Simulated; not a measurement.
**C3H2Cl2O2: molecular dynamics (part 1 of 2)**

The run: molecular dynamics of C3H2Cl2O2, SMILES OC1=C(Cl)C1(O)Cl. Method and program: RKS PBE-d3bjatm/def2-SVP.

The geometry comes from this level: PBE0-D4/def2-TZVP. Figures and captions count atoms from 1; the log counts them from 0 in places.

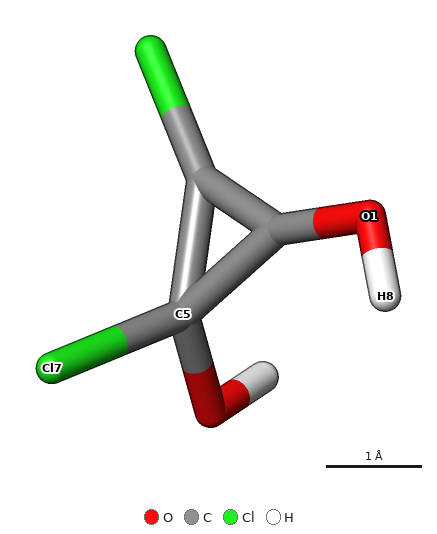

Figure 1. The structure as given in the input (stick view, seen at a tilt; atoms are numbered from 1 in the order of the input). Bond lengths as drawn: C–C 1.31 to 1.47 Å, C–Cl 1.68 to 1.79 Å, C–O 1.32 to 1.39 Å and H–O 0.96 Å.

The input:
```yaml
crystal:
  periodic: [false, false, false]
  atoms:
    - {symbol: O, position_ang: [-0.170950, -2.041489, 0.330194]}
    - {symbol: C, position_ang: [-0.052556, -0.803751, -0.104918]}
    - {symbol: C, position_ang: [-0.163373, 0.049776, -1.087435]}
    - {symbol: Cl, position_ang: [-0.530575, 0.388821, -2.692003]}
    - {symbol: C, position_ang: [0.353078, 0.576240, 0.174025]}
    - {symbol: O, position_ang: [-0.321353, 1.454333, 1.007658]}
    - {symbol: Cl, position_ang: [2.088916, 0.949561, 0.381506]}
    - {symbol: H, position_ang: [0.128370, -2.086713, 1.245769]}
    - {symbol: H, position_ang: [-1.242959, 1.466922, 0.727904]}
basis:
  gaussian: {orbitals: def2-SVP}
hamiltonian: {xc: {name: PBE}, dispersion: d3bjatm}
md: {timestep: 0.5 fs, n_steps: 30, ensemble: nvt_nose_hoover, temperature: 500, initial_velocities: maxwell_boltzmann, seed: 748}
```

Hardware: 4 threads of Arm Neoverse V1, 23 GiB of memory available, shared host.

Launch command:
```bash
dft run in.yaml --threads 4 --pin off --events-out ev --progress --plain --max-ram 10444MiB
```

Output:
```
Functional definition: PBE
  name "PBE"
  cite "Perdew, Burke & Ernzerhof, Phys. Rev. Lett. 77, 3865 (1996) doi:10.1103/PhysRevLett.77.3865"
  parent pbe
  parameter kappa = 0.804
  parameter beta = 0.06672455060314922
  exchange = pbe_x(kappa = kappa, mu = beta*pi^2/3)
  correlation = pbe_c(beta = beta)
1266 factors; their error is unknown
mean field evaluation 1: about -32239.6845 eV, gradient 6.6e1 eV
mean field evaluation 2: about -32222.6365 eV, gradient 1.1e2 eV
mean field evaluation 4: about -32248.4077 eV, gradient 1.3e1 eV
mean field evaluation 8: about -32248.7862 eV, gradient 2.0e-1 eV
mean field evaluation 16: about -32248.7080 eV, gradient 2.9e-3 eV
mean field -32248.70803020 eV, -1185.1181611503 hartree, gradient 5.2e-5 eV, S^2 0.000000; 0 other end points of the search recorded, 0 dependent functions left out
the calculation of the forces begins
reference -32248.70805755 eV, -1185.1181621556 hartree; 35, 35 occupied and 81, 81 virtual orbitals, 1266 factors
md step     0: t =     0.00 fs  T =   500.0 K  F+E_penalty+E_count = -32248.95517782 eV  E_kin = 0.452410 eV  conserved = -32248.50276782 eV  (30 SCF iters)
these checks for a lower state are left out or cut short: starts, cluster_reference, orbital_swaps, neighbouring_geometries, increment
1266 factors; their error is unknown
mean field -32248.71672298 eV, -1185.1184806042 hartree, gradient 1.1e-5 eV, S^2 0.000000; 0 other end points of the search recorded, 0 dependent functions left out
the calculation of the forces begins
reference -32248.71675043 eV, -1185.1184816130 hartree; 35, 35 occupied and 81, 81 virtual orbitals, 1266 factors
md step     1: t =     0.50 fs  T =   509.2 K  F+E_penalty+E_count = -32248.96368292 eV  E_kin = 0.460700 eV  conserved = -32248.50298323 eV  (33 SCF iters)
[... from here on the SCF iterations and repeated set-up lines of each step are left out, up to the last step ...]
md step     2: t =     1.00 fs  T =   495.4 K  F+E_penalty+E_count = -32248.95085813 eV  E_kin = 0.448218 eV  conserved = -32248.50264024 eV  (34 SCF iters)
md step     3: t =     1.50 fs  T =   463.9 K  F+E_penalty+E_count = -32248.92174365 eV  E_kin = 0.419746 eV  conserved = -32248.50199737 eV  (34 SCF iters)
md step     4: t =     2.00 fs  T =   425.4 K  F+E_penalty+E_count = -32248.88626640 eV  E_kin = 0.384929 eV  conserved = -32248.50133849 eV  (34 SCF iters)
md step     5: t =     2.50 fs  T =   391.2 K  F+E_penalty+E_count = -32248.85482519 eV  E_kin = 0.353966 eV  conserved = -32248.50086396 eV  (33 SCF iters)
md step     6: t =     3.00 fs  T =   369.5 K  F+E_penalty+E_count = -32248.83501217 eV  E_kin = 0.334347 eV  conserved = -32248.50067815 eV  (33 SCF iters)
md step     7: t =     3.50 fs  T =   363.6 K  F+E_penalty+E_count = -32248.82982449 eV  E_kin = 0.329037 eV  conserved = -32248.50081134 eV  (34 SCF iters)
md step     8: t =     4.00 fs  T =   371.3 K  F+E_penalty+E_count = -32248.83713219 eV  E_kin = 0.335942 eV  conserved = -32248.50122984 eV  (34 SCF iters)
md step     9: t =     4.50 fs  T =   385.1 K  F+E_penalty+E_count = -32248.85025146 eV  E_kin = 0.348482 eV  conserved = -32248.50182987 eV  (34 SCF iters)
md step    10: t =     5.00 fs  T =   395.0 K  F+E_penalty+E_count = -32248.85973464 eV  E_kin = 0.357406 eV  conserved = -32248.50241522 eV  (33 SCF iters)
md step    11: t =     5.50 fs  T =   391.2 K  F+E_penalty+E_count = -32248.85658296 eV  E_kin = 0.353987 eV  conserved = -32248.50271243 eV  (34 SCF iters)
md step    12: t =     6.00 fs  T =   369.3 K  F+E_penalty+E_count = -32248.83650779 eV  E_kin = 0.334182 eV  conserved = -32248.50247460 eV  (34 SCF iters)
md step    13: t =     6.50 fs  T =   333.8 K  F+E_penalty+E_count = -32248.80352261 eV  E_kin = 0.302018 eV  conserved = -32248.50168704 eV  (34 SCF iters)
md step    14: t =     7.00 fs  T =   297.7 K  F+E_penalty+E_count = -32248.76984111 eV  E_kin = 0.269335 eV  conserved = -32248.50072406 eV  (33 SCF iters)
md step    15: t =     7.50 fs  T =   276.4 K  F+E_penalty+E_count = -32248.75004191 eV  E_kin = 0.250098 eV  conserved = -32248.50019902 eV  (33 SCF iters)
md step    16: t =     8.00 fs  T =   278.3 K  F+E_penalty+E_count = -32248.75198393 eV  E_kin = 0.251795 eV  conserved = -32248.50048645 eV  (33 SCF iters)
md step    17: t =     8.50 fs  T =   298.8 K  F+E_penalty+E_count = -32248.77136521 eV  E_kin = 0.270337 eV  conserved = -32248.50137437 eV  (33 SCF iters)
md step    18: t =     9.00 fs  T =   323.7 K  F+E_penalty+E_count = -32248.79477831 eV  E_kin = 0.292919 eV  conserved = -32248.50226459 eV  (33 SCF iters)
md step    19: t =     9.50 fs  T =   338.5 K  F+E_penalty+E_count = -32248.80848518 eV  E_kin = 0.306282 eV  conserved = -32248.50267580 eV  (33 SCF iters)
md step    20: t =    10.00 fs  T =   335.8 K  F+E_penalty+E_count = -32248.80576478 eV  E_kin = 0.303799 eV  conserved = -32248.50251336 eV  (34 SCF iters)
md step    21: t =    10.50 fs  T =   317.5 K  F+E_penalty+E_count = -32248.78867651 eV  E_kin = 0.287321 eV  conserved = -32248.50197956 eV  (34 SCF iters)
md step    22: t =    11.00 fs  T =   292.4 K  F+E_penalty+E_count = -32248.76523271 eV  E_kin = 0.264576 eV  conserved = -32248.50135770 eV  (34 SCF iters)
md step    23: t =    11.50 fs  T =   270.7 K  F+E_penalty+E_count = -32248.74506941 eV  E_kin = 0.244972 eV  conserved = -32248.50087377 eV  (33 SCF iters)
md step    24: t =    12.00 fs  T =   260.8 K  F+E_penalty+E_count = -32248.73581725 eV  E_kin = 0.236013 eV  conserved = -32248.50065841 eV  (34 SCF iters)
md step    25: t =    12.50 fs  T =   266.4 K  F+E_penalty+E_count = -32248.74089285 eV  E_kin = 0.241067 eV  conserved = -32248.50076279 eV  (33 SCF iters)
md step    26: t =    13.00 fs  T =   285.7 K  F+E_penalty+E_count = -32248.75861187 eV  E_kin = 0.258469 eV  conserved = -32248.50117193 eV  (34 SCF iters)
md step    27: t =    13.50 fs  T =   311.4 K  F+E_penalty+E_count = -32248.78246287 eV  E_kin = 0.281800 eV  conserved = -32248.50179755 eV  (34 SCF iters)
md step    28: t =    14.00 fs  T =   333.1 K  F+E_penalty+E_count = -32248.80263660 eV  E_kin = 0.301434 eV  conserved = -32248.50245642 eV  (34 SCF iters)
md step    29: t =    14.50 fs  T =   339.9 K  F+E_penalty+E_count = -32248.80905551 eV  E_kin = 0.307567 eV  conserved = -32248.50287326 eV  (33 SCF iters)
these checks for a lower state are left out or cut short: starts, cluster_reference, orbital_swaps, neighbouring_geometries, increment
1266 factors; their error is unknown
mean field -32248.55314478 eV, -1185.1124692163 hartree, gradient 1.5e-5 eV, S^2 0.000000; 0 other end points of the search recorded, 0 dependent functions left out
the calculation of the forces begins
reference -32248.55317223 eV, -1185.1124702250 hartree; 35, 35 occupied and 81, 81 virtual orbitals, 1266 factors
1266 factors; their error is unknown
mean field evaluation 256: about -32248.5531 eV, gradient 3.6e-5 eV
mean field -32248.55314478 eV, -1185.1124692163 hartree, gradient 3.6e-5 eV, S^2 0.000000; 1 other end points of the search recorded, 0 dependent functions left out
the calculation of the forces begins
reference -32248.55317223 eV, -1185.1124702250 hartree; 35, 35 occupied and 81, 81 virtual orbitals, 1266 factors
md step    30: t =    15.00 fs  T =   325.4 K  F+E_penalty+E_count = -32248.79571829 eV  E_kin = 0.294473 eV  conserved = -32248.50276307 eV  (34 SCF iters)
```

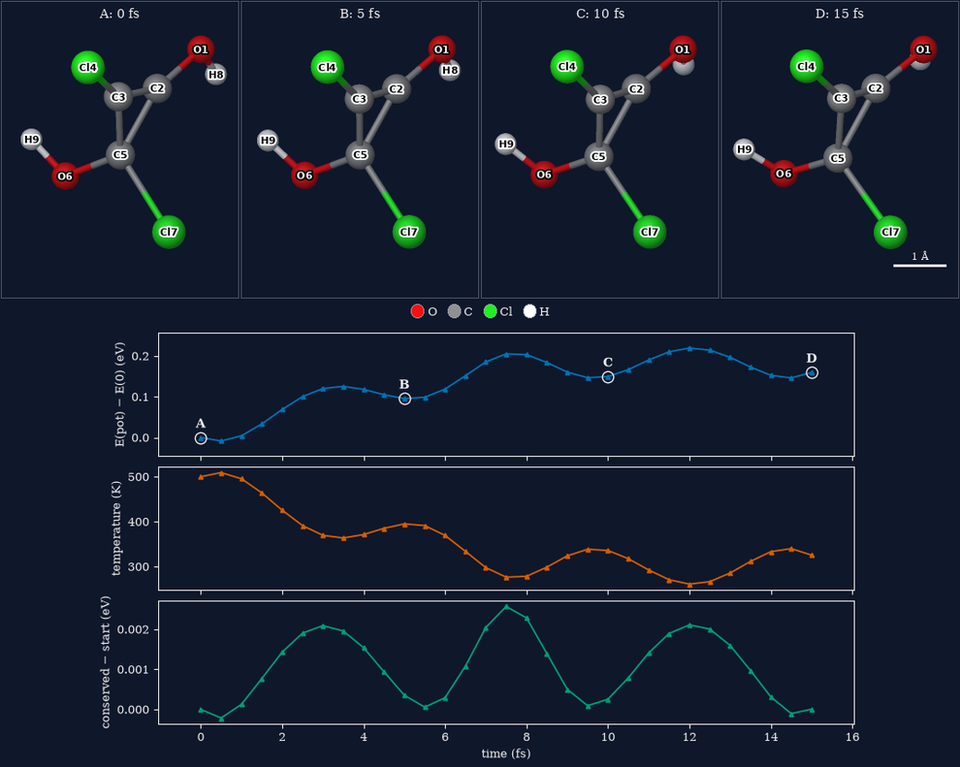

Figure 2. Frames of the molecular dynamics (ball-and-stick, seen at a tilt) above the curves, on which the letters mark them. The trajectory kept here has 31 frames over 15 fs. The temperature starts at 500 K, ranges from 261 to 509 K and averages 303 K over the second half. The potential energy ends 0.159 eV above its first value. The conserved quantity stays within 0.0028 eV. After an unweighted best fit of the last frame on the first, the root-mean-square displacement is 0.16 Å, and H8 has moved furthest (0.25 Å).

```
Total energy: -32248.79574574 eV, -1185.1213846369 hartree
Atom 0 at    -0.132832    -2.084376     0.359309 Å, force    -0.150226     1.137735    -0.989955 eV/Å
Atom 1 at    -0.078186    -0.792080    -0.070269 Å, force     0.634983    -0.597584     0.068303 eV/Å
Atom 2 at    -0.083025     0.034417    -1.113244 Å, force    -0.732842     0.515865     0.685983 eV/Å
Atom 3 at    -0.554167     0.397750    -2.726835 Å, force     0.262700    -0.127566     0.148324 eV/Å
Atom 4 at     0.360336     0.653591     0.194048 Å, force    -0.571400    -1.956555    -0.427316 eV/Å
Atom 5 at    -0.391616     1.432135     1.059083 Å, force     0.671753     0.141244    -0.053684 eV/Å
Atom 6 at     2.115605     0.937277     0.373902 Å, force     0.303412     0.448205     0.282248 eV/Å
Atom 7 at    -0.315611    -2.092743     1.309225 Å, force     0.086736     0.104648     0.526825 eV/Å
Atom 8 at    -1.136191     1.746236     0.534619 Å, force    -0.505116     0.334008    -0.240726 eV/Å
Dipole moment:    -0.494026    -0.163728     0.185800 e Å
```

Trajectory as extended XYZ (Å, eV, eV/Å), 31 frames, from step=0 to step=30:
```
9
Properties=species:S:1:pos:R:3:forces:R:3 step=0 time_fs=0.0 energy=-32248.95518 temperature=500.0
O    -0.1709   -2.0415    0.3302   -0.2818  -0.6352  -0.4570
C    -0.0526   -0.8038   -0.1049    0.0653  -0.9792   0.8806
C    -0.1634    0.0498   -1.0874   -0.1794   0.6329  -1.0190
Cl   -0.5306    0.3888   -2.6920   -0.1634   0.1314  -0.6847
C     0.3531    0.5762    0.1740   -0.0665   0.4952   0.3446
O    -0.3214    1.4543    1.0077    0.4419   0.2828   0.4981
Cl    2.0889    0.9496    0.3815    0.5842   0.0912   0.0535
H     0.1284   -2.0867    1.2458    0.2087  -0.0031   0.6202
H    -1.2430    1.4669    0.7279   -0.6090  -0.0159  -0.2362
9
Properties=species:S:1:pos:R:3:forces:R:3 step=1 time_fs=0.5 energy=-32248.96368 temperature=509.2
O    -0.1696   -2.0432    0.3298   -0.0705  -0.5687   0.2055
C    -0.0538   -0.8022   -0.1014    0.0590  -1.0760   0.7700
C    -0.1582    0.0516   -1.0863   -0.2906   0.5005  -1.1665
Cl   -0.5314    0.3890   -2.6929   -0.1357   0.1235  -0.6152
C     0.3538    0.5766    0.1690   -0.0748   0.6709   0.6518
O    -0.3234    1.4536    1.0107   -0.0922   0.2292   0.2092
Cl    2.0892    0.9489    0.3811    0.5956   0.1075   0.0602
H     0.1145   -2.0864    1.2657   -0.0020   0.0416  -0.0655
H    -1.2535    1.4761    0.7149    0.0113  -0.0285  -0.0496
9
Properties=species:S:1:pos:R:3:forces:R:3 step=2 time_fs=1.0 energy=-32248.95086 temperature=495.4
O    -0.1683   -2.0450    0.3294    0.0968  -0.4989   0.8215
C    -0.0551   -0.8008   -0.0978    0.0519  -1.1358   0.6308
C    -0.1531    0.0535   -1.0855   -0.3997   0.3448  -1.2849
Cl   -0.5322    0.3892   -2.6938   -0.1088   0.1170  -0.5510
C     0.3545    0.5772    0.1641   -0.0782   0.8318   0.9534
O    -0.3255    1.4529    1.0139   -0.5820   0.1913  -0.0786
Cl    2.0895    0.9482    0.3808    0.6067   0.1245   0.0673
H     0.1007   -2.0861    1.2854   -0.1683   0.0760  -0.6987
H    -1.2640    1.4852    0.7017    0.5815  -0.0508   0.1401
9
Properties=species:S:1:pos:R:3:forces:R:3 step=3 time_fs=1.5 energy=-32248.92174 temperature=463.9
O    -0.1669   -2.0469    0.3291    0.2101  -0.4227   1.3307
C    -0.0564   -0.7996   -0.0941    0.0446  -1.1582   0.4643
C    -0.1480    0.0555   -1.0849   -0.5058   0.1684  -1.3719
Cl   -0.5331    0.3895   -2.6947   -0.0828   0.1118  -0.4922
C     0.3552    0.5779    0.1593   -0.0766   0.9751   1.2466
O    -0.3276    1.4523    1.0170   -0.9735   0.1637  -0.3451
Cl    2.0899    0.9476    0.3804    0.6173   0.1421   0.0744
H     0.0865   -2.0855    1.3035   -0.2798   0.0973  -1.2190
H    -1.2731    1.4942    0.6889    1.0466  -0.0776   0.3120
9
Properties=species:S:1:pos:R:3:forces:R:3 step=4 time_fs=2.0 energy=-32248.88627 temperature=425.4
O    -0.1656   -2.0489    0.3290    0.2709  -0.3395   1.7054
C    -0.0576   -0.7987   -0.0902    0.0377  -1.1435   0.2728
C    -0.1431    0.0576   -1.0846   -0.6083  -0.0250  -1.4259
Cl   -0.5339    0.3897   -2.6957   -0.0578   0.1078  -0.4391
C     0.3558    0.5788    0.1549   -0.0706   1.0982   1.5282
O    -0.3299    1.4516    1.0200   -1.2413   0.1408  -0.5768
Cl    2.0903    0.9469    0.3800    0.6271   0.1601   0.0813
H     0.0716   -2.0847    1.3186   -0.3380   0.1051  -1.5983
H    -1.2797    1.5030    0.6768    1.3803  -0.1040   0.4523
9
Properties=species:S:1:pos:R:3:forces:R:3 step=5 time_fs=2.5 energy=-32248.85482 temperature=391.2
O    -0.1641   -2.0509    0.3292    0.2863  -0.2508   1.9371
C    -0.0589   -0.7980   -0.0863    0.0323  -1.0930   0.0600
C    -0.1382    0.0596   -1.0845   -0.7059  -0.2311  -1.4461
Cl   -0.5348    0.3899   -2.6967   -0.0339   0.1049  -0.3916
C     0.3565    0.5799    0.1507   -0.0613   1.1984   1.7944
O    -0.3324    1.4510    1.0230   -1.3777   0.1182  -0.7655
Cl    2.0907    0.9463    0.3797    0.6360   0.1783   0.0875
H     0.0559   -2.0836    1.3300   -0.3501   0.1002  -1.8285
H    -1.2830    1.5115    0.6658    1.5743  -0.1252   0.5526
9
Properties=species:S:1:pos:R:3:forces:R:3 step=6 time_fs=3.0 energy=-32248.83501 temperature=369.5
O    -0.1627   -2.0529    0.3297    0.2645  -0.1584   2.0248
C    -0.0601   -0.7976   -0.0824    0.0294  -1.0093  -0.1694
C    -0.1335    0.0616   -1.0848   -0.7975  -0.4443  -1.4326
Cl   -0.5356    0.3902   -2.6977   -0.0111   0.1030  -0.3498
C     0.3571    0.5813    0.1469   -0.0502   1.2736   2.0412
O    -0.3350    1.4504    1.0258   -1.3829   0.0918  -0.9053
Cl    2.0912    0.9457    0.3793    0.6436   0.1966   0.0931
H     0.0393   -2.0824    1.3369   -0.3246   0.0844  -1.9093
H    -1.2825    1.5198    0.6561    1.6289  -0.1374   0.6072
9
Properties=species:S:1:pos:R:3:forces:R:3 step=7 time_fs=3.5 energy=-32248.82982 temperature=363.6
O    -0.1612   -2.0550    0.3305    0.2134  -0.0641   1.9681
C    -0.0613   -0.7973   -0.0785    0.0297  -0.8965  -0.4100
C    -0.1290    0.0635   -1.0853   -0.8819  -0.6590  -1.3859
Cl   -0.5365    0.3904   -2.6988    0.0105   0.1017  -0.3136
C     0.3577    0.5829    0.1435   -0.0392   1.3221   2.2644
O    -0.3379    1.4499    1.0286   -1.2590   0.0582  -0.9910
Cl    2.0917    0.9450    0.3790    0.6498   0.2150   0.0979
H     0.0220   -2.0809    1.3393   -0.2696   0.0595  -1.8410
H    -1.2782    1.5277    0.6479    1.5464  -0.1370   0.6110
9
Properties=species:S:1:pos:R:3:forces:R:3 step=8 time_fs=4.0 energy=-32248.83713 temperature=371.3
O    -0.1597   -2.0570    0.3316    0.1404   0.0306   1.7642
C    -0.0625   -0.7972   -0.0747    0.0340  -0.7596  -0.6559
C    -0.1247    0.0653   -1.0861   -0.9576  -0.8689  -1.3075
Cl   -0.5374    0.3907   -2.6998    0.0308   0.1010  -0.2827
C     0.3584    0.5848    0.1406   -0.0304   1.3426   2.4596
O    -0.3410    1.4493    1.0311   -1.0079   0.0142  -1.0172
Cl    2.0923    0.9445    0.3787    0.6545   0.2333   0.1021
H     0.0040   -2.0792    1.3373   -0.1927   0.0275  -1.6218
H    -1.2701    1.5353    0.6411    1.3291  -0.1207   0.5592
```

Run time: the run behind this (9 atoms in its input) needed 40 s of wall time on 4 threads of Arm Neoverse V1. The machine was shared, so the time is rough. The program was a development build.
